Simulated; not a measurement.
## Single-point calculation of GaSb

GaSb (slab, 8 atoms in the cell), computed with DFT PBE+D3(BJ), scalar-relativistic, plane waves, PAW, no spin polarisation.

The structure derives from an entry of the Crystallography Open Database. It belongs to a series of runs on one base structure; here: the slab alone at its places under the adsorbate. Figures and captions count atoms from 1; the log counts them from 0 in places.

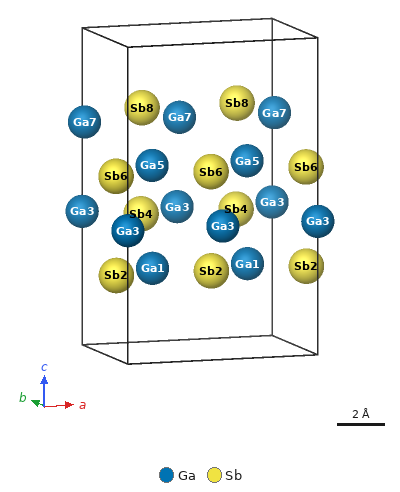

The structure as given in the input (spheres-only view of the 2 × 1 repeat of the cell, with the vacuum cut short, seen slightly off an axis; atoms are numbered from 1 in the order of the input). An atom can appear more than once, as a periodic image.

The input
```yaml
crystal:
  lattice:
    - [4.32607929, 0.0, 0.0]
    - [0.0, 6.118, 0.0]
    - [0.0, 0.0, 29.8291188976]
  atoms:
    - { symbol: Ga, position: [0.5, 0.5, 0.3352428891] }
    - { symbol: Sb, position: [0.0, 0.25, 0.3352428891] }
    - { symbol: Ga, position: [0.0, 0.0, 0.4077572547] }
    - { symbol: Sb, position: [0.5, 0.75, 0.4077572547] }
    - { symbol: Ga, position: [0.5001287194, 0.5084048532, 0.4853227384] }
    - { symbol: Sb, position: [7.47577e-05, 0.2578241093, 0.4799478665] }
    - { symbol: Ga, position: [-0.0020727594, -0.0558794328, 0.5398877872] }
    - { symbol: Sb, position: [0.4978331923, 0.7236237466, 0.5635423437] }
basis:
  ecutwfc: 420.0
  fft_grid_basis: typed
kpoints:
  mp_grid: { grid: [6, 4, 1] }
hamiltonian:
  xc: pbe
  dispersion: d3bj
  pseudopotentials: { kind: paw }
scf:
  occupations: { method: gaussian, width: 0.05 }
output:
  forces: true
  eigenvalues: true
  write_density: true
  volumetric_format: npy
efield:
  axis: 3
  dipole_correction: true
  ramp_width: 0.04
```

Launch command:
```bash
dft run input.yaml --threads 4 --pin off --max-ram 8847MiB --backend cpu --events-out ev --progress --plain --runs-dir out
```

Log
```
Engine: dft, aarch64-unknown-linux-gnu
Pseudopotentials: kind: paw
Pseudopotential: Ga, paw, valence charge 13, recommended cutoff 420 eV (normal), Ga.paw
Pseudopotential: Sb, paw, valence charge 15, recommended cutoff 420 eV (normal), Sb.paw
Functional definition: PBE
  parameter kappa = 0.804
  parameter beta = 0.06672455060314922
  exchange = pbe_x(kappa = kappa, mu = beta*pi^2/3)
  correlation = pbe_c(beta = beta)
Crystal: 8 atoms, lattice volume = 789.486 Å³
Basis set: ecut = 420 eV, 15453 PW (Γ), exchange–correlation on 60×90×400 points (8 copies of the dense FFT grid, shifted against one another)
Bands: 68, of which v1, the nominal top of the filled ones, is band 56 counted from 1 (55 counted from 0)
Symmetry: 1 space group operations
Space group: P1 (ITA 1), of the structure as read, at distance tolerance 9.2e-5 Å
k-points: 14 of 24 (time reversal used)
Non-local potential: Ga, projectors of the file, l = 0: 2, l = 1: 2, l = 2: 3, l = 3: 1
Non-local potential: Sb, projectors of the file, l = 0: 2, l = 1: 2, l = 2: 2, l = 3: 2
PAW form: soft (Blöchl's): semilocal exchange-correlation on the pseudo side does not see the compensation charge
PAW one-centre angular grid: Ga, 590 points (default); XC on 64 Gauss nodes
PAW one-centre angular grid: Sb, 590 points (default); XC on 64 Gauss nodes
Initial density: superposition of atomic densities (neutral atoms: chi_scale 0, normalization atom), corrected by the library's trained network
Initial wavefunctions: pseudopotential atomic-orbital guess
Functional: x = pbe(κ = 0.804, μ = 0.2195149727645171), c = pbe(β = 0.06672455060314922)
SCF iter   1: F=—  HF=-41071.094409 eV  |F-HF|=—  |Δ(HF+E_count)|=         —  Δρ=1.75e-3  dr2=1.23e-1  ethr=1.77e-3  p=0.031 e·Å  D=7.17e-3 V/Å  ΔV_dip=-0.21 eV  dr2_dipole=1.82e-2  V_vac-E_F(+/−)=4.34/4.55 eV  ⟨swp⟩=7.4  Hψ=3900  notcnv=0  defer=16
efield: sawtooth ramp at fractional position 0.9294 (placed from the atoms, in the widest stretch of the axis that holds none; the zero of the levels goes with the place), width 0.0400; the density the first Hamiltonian is built on has a dipole p = 0.031 e·Å; the dipole correction subtracts the counter field D = 7.17e-3 V/Å, which shifts the + side's vacuum level by -0.21 eV against the − side's; the planar-averaged density in the ramp window peaks in size at 1.7e-6 e/Å³
preconditioner: auto → Resta (q_TF=auto, 1.970 Å⁻¹)  ε∞=1.7  [insulator: Δε(μ)=0.271 eV  Ē_g=13.340 eV  σ=0.050 eV  W_gap=1.00  n_scr=110 (ndim 8)  ℏωp=11.2 eV  f_vac=0.667  D(μ)=0.00/eV (n_scr^D=0)  ε∞_Penn≈1.7  vacuum switching on, ρ_ref=1.3e-2 e/Å³]
SCF iter   2: F=—  HF=-41071.140568 eV  |F-HF|=—  |Δ(HF+E_count)|=   4.62e-2  Δρ=1.95e-3  dr2=8.79e-1  ethr=1.10e-4  p=-0.088 e·Å  D=-2.03e-2 V/Å  ΔV_dip=0.60 eV  dr2_dipole=3.30e-1  V_vac-E_F(+/−)=4.83/4.22 eV  ⟨swp⟩=4.1  Hψ=2052  notcnv=0  defer=83
preconditioner: auto → LDOS  [insulator: Δε(μ)=0.061 eV  Ē_g=13.351 eV  σ=0.050 eV  W_gap=0.61  n_scr=110 (ndim 8)  ℏωp=11.2 eV  f_vac=0.666  D(μ)=1.32/eV (n_scr^D=4)  ε∞_Penn≈1.7  β→1.0]
SCF iter   3: F=—  HF=-41071.077330 eV  |F-HF|=—  |Δ(HF+E_count)|=   6.32e-2  Δρ=8.41e-4  dr2=2.97e-2  ethr=1.10e-4  p=0.037 e·Å  D=8.40e-3 V/Å  ΔV_dip=-0.25 eV  dr2_dipole=8.82e-3  V_vac-E_F(+/−)=4.24/4.49 eV  ⟨swp⟩=3.9  Hψ=1159  notcnv=0  defer=83
SCF iter   4: F=—  HF=-41071.074338 eV  |F-HF|=—  |Δ(HF+E_count)|=   2.99e-3  Δρ=3.78e-4  dr2=4.33e-3  ethr=2.65e-5  p=0.022 e·Å  D=5.14e-3 V/Å  ΔV_dip=-0.15 eV  dr2_dipole=8.14e-4  V_vac-E_F(+/−)=4.30/4.45 eV  ⟨swp⟩=2.0  Hψ=1642  notcnv=0  defer=86
SCF iter   5: F=—  HF=-41071.073546 eV  |F-HF|=—  |Δ(HF+E_count)|=   7.93e-4  Δρ=1.14e-4  dr2=2.43e-4  ethr=3.87e-6  p=0.019 e·Å  D=4.35e-3 V/Å  ΔV_dip=-0.13 eV  dr2_dipole=3.01e-5  V_vac-E_F(+/−)=4.32/4.45 eV  ⟨swp⟩=2.0  Hψ=1342  notcnv=0  defer=86
SCF iter   6: F=—  HF=-41071.073507 eV  |F-HF|=—  |Δ(HF+E_count)|=   3.86e-5  Δρ=3.73e-5  dr2=1.33e-5  ethr=2.17e-7  p=0.019 e·Å  D=4.25e-3 V/Å  ΔV_dip=-0.13 eV  dr2_dipole=1.02e-6  V_vac-E_F(+/−)=4.32/4.45 eV  ⟨swp⟩=2.0  Hψ=1357  notcnv=0  defer=86
SCF iter   7: F=—  HF=-41071.073382 eV  |F-HF|=—  |Δ(HF+E_count)|=   1.25e-4  Δρ=1.21e-5  dr2=1.34e-6  ethr=1.19e-8  p=0.018 e·Å  D=4.20e-3 V/Å  ΔV_dip=-0.13 eV  dr2_dipole=6.98e-9  V_vac-E_F(+/−)=4.32/4.45 eV  ⟨swp⟩=2.0  Hψ=1452  notcnv=0  defer=86
SCF iter   8: F=—  HF=-41071.073383 eV  |F-HF|=—  |Δ(HF+E_count)|=   1.51e-6  Δρ=4.47e-6  dr2=2.07e-7  ethr=1.20e-9  p=0.018 e·Å  D=4.19e-3 V/Å  ΔV_dip=-0.13 eV  dr2_dipole=2.91e-9  V_vac-E_F(+/−)=4.32/4.45 eV  ⟨swp⟩=2.0  Hψ=1651  notcnv=0  defer=86
SCF iter   9: F=-41071.073384 eV  HF=-41071.073384 eV  |F-HF|=3.15e-8  |Δ(HF+E_count)|=   5.40e-7  Δρ=1.52e-6  dr2=4.31e-8  ethr=8.93e-11  p=0.018 e·Å  D=4.20e-3 V/Å  ΔV_dip=-0.13 eV  dr2_dipole=6.16e-9  V_vac-E_F(+/−)=4.32/4.45 eV  ⟨swp⟩=17.7  Hψ=4621  notcnv=0
SCF 1 converged in 9 iterations: F = -41071.073384 eV  dr2 = 4.31e-8
  greatest PAW one-centre occupation: 0.995 electrons in one spin orbital (limit 2), on the Sb atom at site 7 (counted from 0), in its partial waves of l = 2
```

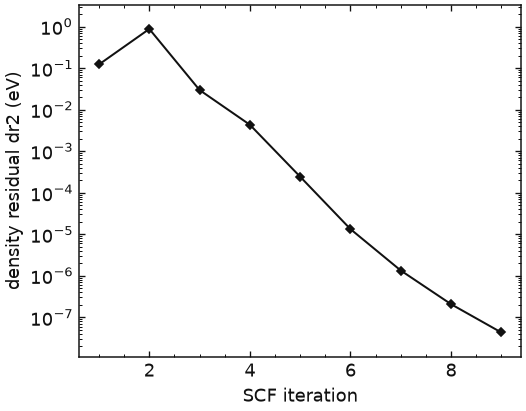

Convergence of the self-consistent field: density residual dr2 against the SCF iteration. The residual comes down, with one marked jump up, by a factor of about 7, at step 2.

```
SCF converged after 9 iterations
Free energy (F): -41071.073384 eV
Harris-Foulkes:  -41071.073384 eV  (|F-HF|=3.15e-8)
Internal energy: -41071.073356 eV  (E = F + TS)
E sigma→0 (E₀):  -41071.073370 eV
Entropy (-TS):   -0.000028 eV (-0.003 meV/atom)
Fermi energy:    -0.884976 eV
Dipole field:    D = 0.004146 V/Å  (p = 0.018090 e·Å, saw-weighted, corrected)
Work function:   Φ+ = 4.3241 eV   Φ− = 4.4478 eV
Levels:          The Fermi level and band energies are counted from a zero that moves with the ramp; work functions are not
--- Per-component energies (eV) ---
  E_band       = -1991.293220
  E_kinetic    = 1286.892525
  E_local      = -124916.844682  (includes V_loc(G=0)·N_el)
  E_nonlocal   = 3144.407636
  E_hartree    = 61361.789641
  E_xc         = -826.914238
  E_vxc        = -612.001898  (∫ρ·V_xc dr)
  E_paw        = -26253.291853  (= ΣΔE_a)
  E_vpaw       = -3617.413924  (= ΣTr[D̂ρ^β])
  E_aug_tail   = -0.000463  (compensation charges beyond the density's cutoff)
  E_efield     = 0.000038  (sawtooth field / dipole correction)
  E_vefield    = 0.067837  (∫n·V_field dr)
  E_ewald      = 45134.776774
  E_disp       = -1.888734  (pairwise vdW)
  E_smearing   = -0.000028  (= −TS)
  E_closure    = 0.000000  (closes the sum)
  Σ components = -41071.073384   (vs F -41071.073384, Δ=0.00e0)
--- Forces (eV/Å), atoms counted from 1 ---
  atom   1  Ga     0.00009783    -0.60727808     0.95249604
  atom   2  Sb    -0.00025594    -0.02920742    -1.19607207
  atom   3  Ga    -0.00079691     0.27435877     0.26695323
  atom   4  Sb    -0.00117928     0.32957255    -0.04585203
  atom   5  Ga    -0.00151971     0.02750405    -0.02258347
  atom   6  Sb    -0.00320383     0.03935037     0.04930069
  atom   7  Ga    -0.00334329    -0.03695639    -0.02014600
  atom   8  Sb     0.01020108     0.00262901     0.01599069
  max |Σ_I F_I| component: 8.71e-5 eV/Å
--- Band table (eV; the first three rows and the last of 14) ---
  k-point 0: bands = ["-29.6898", "-29.6819", "-29.6799", "-29.6754", "-29.6668", "-29.6625", "-29.6618", "-29.6516", "-29.6476", "-29.6338", "-29.3808", "-29.3608", "-29.3302", "-29.3163", "-29.3035", "-29.2216", "-29.2129", "-29.1146", "-29.0987", "-29.0744", "-16.0685", "-16.0348", "-16.0197", "-16.0170", "-15.9827", "-15.9813", "-15.9480", "-15.9261", "-15.9225", "-15.9079", "-15.9068", "-15.9015", "-15.8921", "-15.8790", "-15.8741", "-15.8378", "-15.8289", "-15.7972", "-15.7800", "-15.7738", "-11.9489", "-11.0747", "-10.1300", "-9.7735", "-7.3810", "-6.4861", "-5.0057", "-3.9269", "-3.6491", "-3.1622", "-3.0986", "-2.3565", "-2.1385", "-1.4743", "-1.4448", "-0.9903", "-0.4822", "0.3026", "0.5984", "0.8727", "1.3258", "1.4874", "1.9471", "2.3809", "2.7094", "2.9816", "3.2637", "3.3569"]
  k-point 1: bands = ["-29.6898", "-29.6819", "-29.6799", "-29.6755", "-29.6668", "-29.6625", "-29.6617", "-29.6516", "-29.6476", "-29.6338", "-29.3808", "-29.3608", "-29.3302", "-29.3162", "-29.3035", "-29.2216", "-29.2129", "-29.1146", "-29.0987", "-29.0744", "-16.0696", "-16.0350", "-16.0195", "-16.0171", "-15.9828", "-15.9814", "-15.9452", "-15.9243", "-15.9204", "-15.9086", "-15.9077", "-15.9048", "-15.8920", "-15.8783", "-15.8745", "-15.8391", "-15.8299", "-15.7975", "-15.7798", "-15.7736", "-11.7507", "-10.9540", "-10.3698", "-10.1867", "-6.7749", "-6.5968", "-5.4250", "-4.0041", "-3.3721", "-2.9266", "-2.8887", "-2.2369", "-2.0045", "-1.6060", "-1.4489", "-1.2215", "-0.4867", "0.0397", "0.4565", "0.7844", "1.1561", "1.6214", "1.9416", "2.6929", "2.9114", "3.1205", "3.3054", "3.3481"]
  k-point 2: bands = ["-29.6898", "-29.6818", "-29.6799", "-29.6756", "-29.6669", "-29.6625", "-29.6617", "-29.6515", "-29.6476", "-29.6338", "-29.3808", "-29.3608", "-29.3302", "-29.3162", "-29.3035", "-29.2216", "-29.2129", "-29.1145", "-29.0987", "-29.0744", "-16.0706", "-16.0352", "-16.0192", "-16.0172", "-15.9829", "-15.9814", "-15.9423", "-15.9208", "-15.9174", "-15.9113", "-15.9112", "-15.9059", "-15.8920", "-15.8776", "-15.8748", "-15.8405", "-15.8309", "-15.7978", "-15.7797", "-15.7735", "-11.1989", "-11.1883", "-10.6510", "-10.4704", "-6.6389", "-6.2636", "-5.3928", "-4.9031", "-2.6735", "-2.3354", "-2.3018", "-2.2810", "-1.9615", "-1.9412", "-1.8150", "-1.4300", "-0.7797", "-0.2308", "0.4103", "0.7942", "1.3125", "1.9364", "2.0867", "2.4251", "3.0444", "3.2028", "3.5862", "3.6105"]
  k-point 13: bands = ["-29.6870", "-29.6813", "-29.6812", "-29.6749", "-29.6677", "-29.6635", "-29.6606", "-29.6511", "-29.6437", "-29.6349", "-29.3772", "-29.3619", "-29.3317", "-29.3160", "-29.3020", "-29.2183", "-29.2143", "-29.1143", "-29.0998", "-29.0727", "-16.0600", "-16.0302", "-16.0144", "-16.0140", "-15.9977", "-15.9896", "-15.9474", "-15.9445", "-15.9233", "-15.9042", "-15.8993", "-15.8966", "-15.8898", "-15.8830", "-15.8724", "-15.8297", "-15.8196", "-15.8175", "-15.7846", "-15.7656", "-10.4099", "-10.3471", "-9.7275", "-9.5415", "-7.2474", "-7.1624", "-7.1192", "-6.9961", "-3.8022", "-3.7961", "-3.5754", "-3.2959", "-2.5603", "-2.4644", "-2.0834", "-1.6407", "-0.7034", "0.1797", "1.3818", "1.4467", "1.9305", "2.6713", "2.8518", "3.0279", "3.3853", "3.4694", "3.5942", "4.1387"]
```

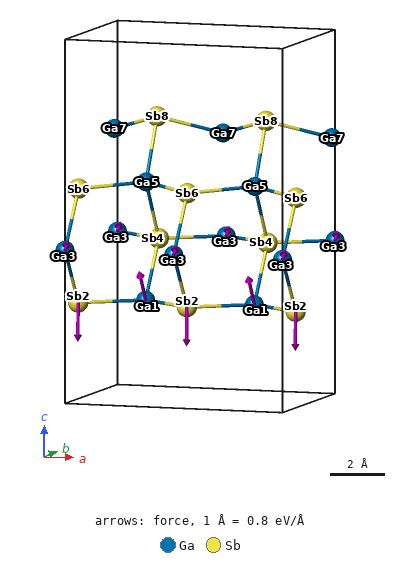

Forces on the atoms as pink arrows (ball-and-stick view of the 2 × 1 repeat of the cell, with the vacuum cut short, seen slightly off an axis; atoms are numbered from 1 in the order of the input); the smallest are left out. The largest act on Sb2 (1.20 eV/Å); Ga1 (1.13 eV/Å); Ga3 (0.38 eV/Å). The geometry is not a stationary point of this energy.

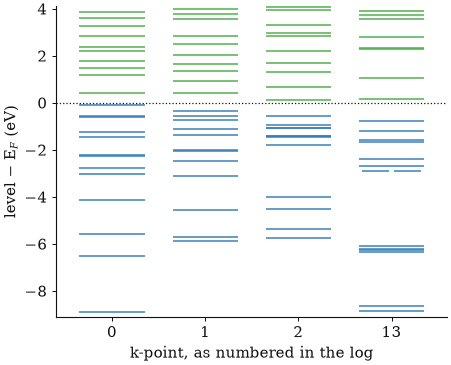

Kohn–Sham levels near the Fermi level (dotted) at the few k-points that the log prints; levels within 0.02 eV of each other stand side by side. Among these points the highest filled and lowest empty levels are 0.21 eV apart, which is the gap on the mesh.

Results in brief

```tsv
quantity	value
outcome	converged
electrons treated	112
free energy	−41071.0734 eV
work function, top face	4.32 eV
work function, bottom face	4.45 eV
Fermi energy	−0.885 eV
gap on the k-point mesh	0.21 eV
work function (upper face)	4.32 eV
largest force (length of the vector)	1.196 eV/Å
hardware	4 threads of Arm Neoverse V2, 24 GiB of memory available, shared host
wall time	15 s (CPU time 57 s)
peak memory	1.6 GiB
```
